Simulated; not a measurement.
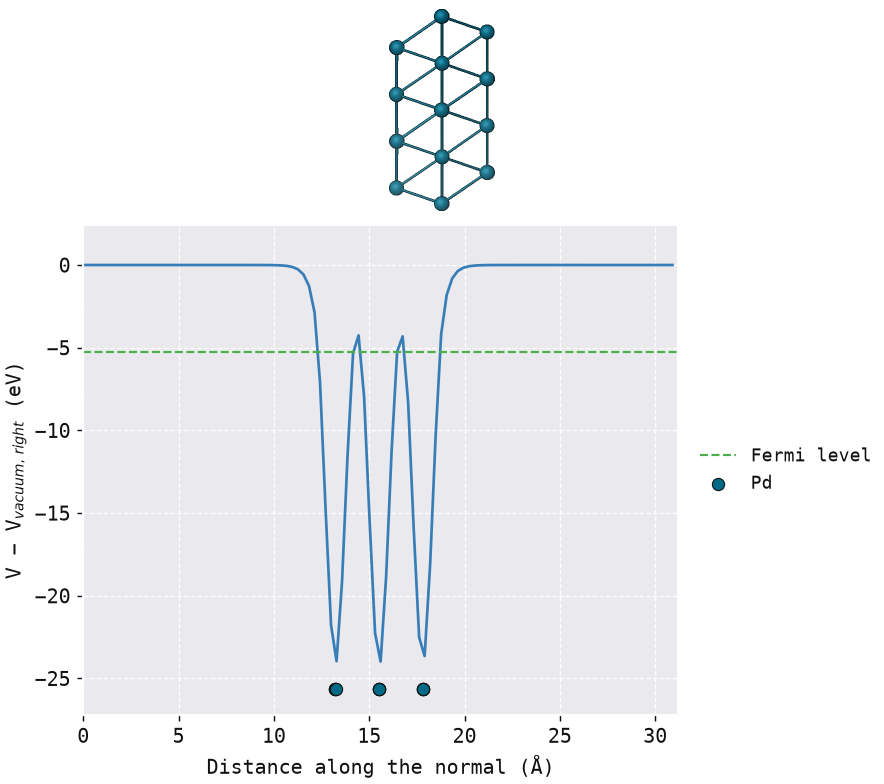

Plane-averaged electrostatic potential energy of an electron across the slab; circles at the bottom mark the heights of the atoms. The structure is drawn too.

The material is Pd (slab), 12 atoms in the cell.

Method: DFT PBE+D3(BJ), scalar-relativistic, plane waves, PAW, no spin polarisation, 9×9×1 k mesh, Gaussian smearing of 0.1 eV.

Q: Read off the work function of each face.

A: The work function is 5.28 eV, the same on both faces. The two vacuum levels agree, so the slab has no net dipole along its normal.

Q: How thick are slab and vacuum?

A: The outermost atoms are 4.6 Å apart, which leaves 26.6 Å of vacuum in a cell 31.2 Å high.

Timing: the PBE+D3(BJ) single point behind this (12 atoms in its input) took 40 s on 8 threads of Intel Xeon at 2.7 GHz, with a peak memory of 4 GiB. The host was shared, and the program was a development build.
